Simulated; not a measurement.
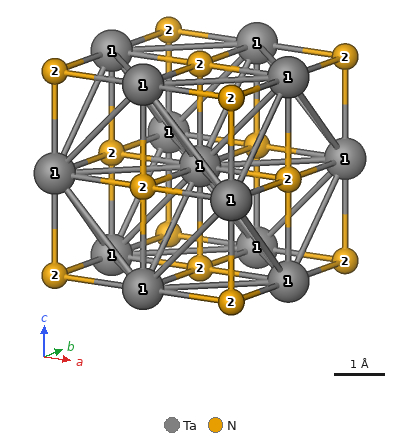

Fig. 1: The input geometry (ball-and-stick view of the cell 4 times as large as that of the calculation, set on its symmetry axes, seen at an oblique angle; atoms are numbered from 1 in the order of the input). Near neighbours in the crystal (not all of them lie inside the picture): Ta has 6 N at 2.13 Å and 12 Ta at 3.01 Å; N has 6 Ta at 2.13 Å.

## Single-point calculation, with input and output: TaN

System: TaN (Fm-3m, 2 atoms in the cell).
Method: DFT, PBEsol, dispersion d3bjatm, plane waves, PAW, no spin polarisation.

The structure derives from an entry of the Crystallography Open Database. Figures and captions count atoms from 1; the log counts them from 0 in places.

## Input
```yaml
crystal:
  lattice:
    - [0.0, 2.12633357, 2.12633357]
    - [2.12633357, 0.0, 2.12633357]
    - [2.12633357, 2.12633357, 0.0]
  atoms:
    - { symbol: Ta, position: [0.5, 0.5, 0.5] }
    - { symbol: "N", position: [0.0, 0.0, 0.0] }
basis:
  ecutwfc: 420
kpoints:
  mp_grid: { grid: [16, 16, 16] }
hamiltonian:
  xc: pbesol
  dispersion: d3bjatm
scf:
  occupations: { method: gaussian, width: 0.1 }
  mixing: { preconditioner: kerker }
output:
  forces: true
  eigenvalues: true
  stress: true
```

Machine: 1 thread of an x86-64 CPU, shared host.

Run as:
```bash
dft run input.yaml --threads 1 --pin off --max-ram 1331MiB --backend cpu --events-out ev --progress --plain --runs-dir out
```

## What the program printed
```
Engine: dft, x86_64-unknown-linux-gnu
Pseudopotentials: kind: paw
Pseudopotential: Ta, paw, valence charge 13, recommended cutoff 420 eV (normal), Ta.paw
Pseudopotential: N, paw, valence charge 5, recommended cutoff 420 eV (normal), N.paw
Functional definition: PBEsol
  exchange = pbesol_x
  correlation = pbesol_c
Crystal: 2 atoms, lattice volume = 19.228 Å³
Basis set: ecut = 420 eV, 339 PW (Γ), exchange–correlation on 48×48×48 points (8 copies of the dense FFT grid, shifted against one another)
Bands: 13, of which v1, the nominal top of the filled ones, is band 9 counted from 1 (8 counted from 0)
Symmetry: 48 space group operations
Space group: Fm-3m (ITA 225), of the structure as read, at distance tolerance 2.7e-5 Å
k-points: 145 of 4096
Non-local potential: Ta, projectors of the file, l = 0: 3, l = 1: 2, l = 2: 2, l = 3: 1
Non-local potential: N, projectors of the file, l = 0: 2, l = 1: 2, l = 2: 1
PAW form: soft (Blöchl's): semilocal exchange-correlation on the pseudo side does not see the compensation charge
PAW frozen core: Ta, regenerated for the run's functional, and the local potential with it (the file was generated under x = pbe(κ = 0.804, μ = 0.2195149727645171), c = pbe(β = 0.06672455060314922))
PAW frozen core: N, regenerated for the run's functional, and the local potential with it (the file was generated under x = pbe(κ = 0.804, μ = 0.2195149727645171), c = pbe(β = 0.06672455060314922))
PAW one-centre angular grid: Ta, 590 points (default); XC on 64 Gauss nodes
PAW one-centre angular grid: N, 110 points (default); XC on 64 Gauss nodes
Initial density: superposition of atomic densities (neutral atoms: chi_scale 0, normalization atom), corrected by the library's trained network
Initial wavefunctions: pseudopotential atomic-orbital guess
Functional: x = pbesol(κ = 0.804, μ = 0.12345679012345678), c = pbesol(β = 0.046)
SCF iter   1: F=—  HF=-10187.793316 eV  |F-HF|=—  |Δ(HF+E_count)|=         —  Δρ=1.54e-2  dr2=4.51e-2  ethr=1.77e-3  ⟨swp⟩=5.6  Hψ=22504  notcnv=0  defer=106
automatic band count: the SCF goes on with 17 bands, as 13 were too few: the levels above may hold too much charge
SCF iter   2: F=—  HF=-10187.781748 eV  |F-HF|=—  |Δ(HF+E_count)|=   1.16e-2  Δρ=2.84e-3  dr2=1.20e-3  ethr=2.50e-4  ⟨swp⟩=1.8  Hψ=3824  notcnv=0  defer=191
SCF iter   3: F=—  HF=-10187.781614 eV  |F-HF|=—  |Δ(HF+E_count)|=   1.34e-4  Δρ=1.22e-3  dr2=1.12e-4  ethr=6.65e-6  ⟨swp⟩=1.4  Hψ=2264  notcnv=0  defer=191
SCF iter   4: F=—  HF=-10187.781628 eV  |F-HF|=—  |Δ(HF+E_count)|=   1.37e-5  Δρ=1.02e-4  dr2=1.37e-6  ethr=6.21e-7  ⟨swp⟩=1.8  Hψ=2734  notcnv=0  defer=191
SCF iter   5: F=—  HF=-10187.781628 eV  |F-HF|=—  |Δ(HF+E_count)|=   1.88e-8  Δρ=2.04e-5  dr2=4.25e-8  ethr=7.60e-9  ⟨swp⟩=2.4  Hψ=3234  notcnv=0  defer=191
SCF iter   6: F=-10187.781628 eV  HF=-10187.781628 eV  |F-HF|=8.37e-11  |Δ(HF+E_count)|=   3.06e-9  Δρ=3.76e-6  dr2=1.49e-9  ethr=2.36e-10  ⟨swp⟩=6.2  Hψ=9941  notcnv=0
SCF 1 converged in 6 iterations: F = -10187.781628 eV  dr2 = 1.49e-9
  greatest PAW one-centre occupation: 1.000 electrons in one spin orbital (limit 2), on the Ta atom at site 0 (counted from 0), in its partial waves of l = 0
```

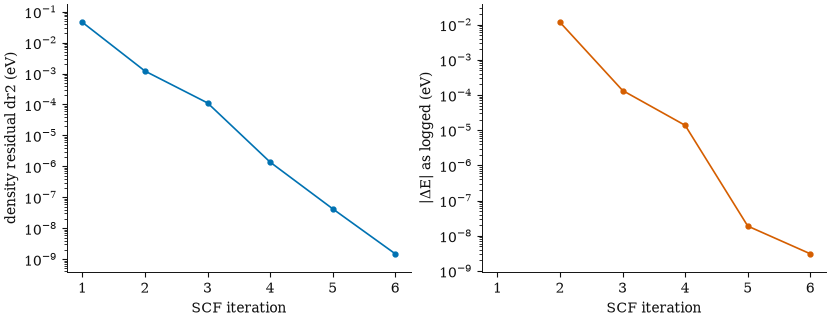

Fig. 2: Convergence of the self-consistent field: density residual dr2 and size of the energy change against the SCF iteration. The residual falls at every step.

```
SCF converged after 6 iterations
Free energy (F): -10187.781628 eV
Harris-Foulkes:  -10187.781628 eV  (|F-HF|=8.37e-11)
Internal energy: -10187.776503 eV  (E = F + TS)
E sigma→0 (E₀):  -10187.779065 eV
Entropy (-TS):   -0.005125 eV (-2.562 meV/atom)
Fermi energy:    23.964837 eV
--- Per-component energies (eV) ---
  E_band       = -6.763236
  E_kinetic    = 508.821501
  E_local      = -516.396971  (includes V_loc(G=0)·N_el)
  E_nonlocal   = 64.497754
  E_hartree    = 179.022318
  E_xc         = -280.566809
  E_vxc        = -285.160477  (∫ρ·V_xc dr)
  E_paw        = -8396.775313  (= ΣΔE_a)
  E_vpaw       = -136.570151  (= ΣTr[D̂ρ^β])
  E_aug_tail   = 0.000260  (compensation charges beyond the density's cutoff)
  E_ewald      = -1745.714466
  E_disp       = -0.906522  (pairwise vdW)
  E_core_change = 0.241745  (= ΣΔE_core)
  E_smearing   = -0.005125  (= −TS)
  E_closure    = 0.000000  (closes the sum)
  Σ components = -10187.781628   (vs F -10187.781628, Δ=0.00e0)
--- Forces (eV/Å), atoms counted from 1 ---
  atom   1  Ta     0.00000000    -0.00000000    -0.00000000
  atom   2  N     -0.00000000    -0.00000000    -0.00000000
  max |Σ_I F_I| component: 3.14e-29 eV/Å
--- Stress (GPa, compression-positive) ---
       30.354991      -0.000000       0.000000
       -0.000000      30.354991       0.000000
       -0.000000       0.000000      30.354991
  P = ⅓ Tr σ = 30.3550 GPa (303.550 kbar)
--- Band table (eV; the first three rows and the last of 145) ---
  k-point 0: bands = ["-45.2732", "-11.4833", "-11.4833", "-11.4833", "4.3642", "19.8997", "19.8997", "19.8997", "21.5565", "21.5565", "21.5565", "24.0429", "24.0429", "26.4148", "33.1124", "50.1223", "50.1223"]
  k-point 1: bands = ["-45.2697", "-11.5365", "-11.4877", "-11.4877", "4.4807", "19.3395", "19.4980", "19.4980", "21.7399", "21.7399", "21.8350", "24.4983", "24.4983", "26.6953", "33.4459", "48.4181", "49.2602"]
  k-point 2: bands = ["-45.2597", "-11.6850", "-11.5001", "-11.5001", "4.8163", "18.2298", "18.6879", "18.6879", "22.1580", "22.1580", "22.2416", "25.5925", "25.5925", "27.4229", "34.3784", "46.0078", "47.4335"]
  k-point 144: bands = ["-45.1494", "-12.2235", "-12.2235", "-11.9383", "6.4948", "15.8758", "16.8212", "16.8212", "23.7596", "23.7596", "28.1812", "28.9895", "29.2853", "35.2960", "37.0011", "37.0011", "40.7833"]
```

## Key numbers

| quantity | value |
| --- | --- |
| outcome | converged |
| space group (tolerance 0.01 Å) | Fm-3m (225) |
| electrons treated | 18 |
| free energy | −10187.7816 eV |
| Fermi energy | 23.965 eV |
| gap on the k-point mesh | none (metallic) |
| pressure | 30.35 GPa |
| largest force (length of the vector) | under 0.001 eV/Å |
| wall time | 8.3 s |
| peak memory | 0.35 GiB |

Settings chosen away from the usual ones: hamiltonian.dispersion set to d3bjatm; scf.mixing.preconditioner set to kerker. Spin–orbit coupling is left out, which matters for Ta. The cell is under a pressure of 30 GPa at this level, so it is not at its equilibrium volume.
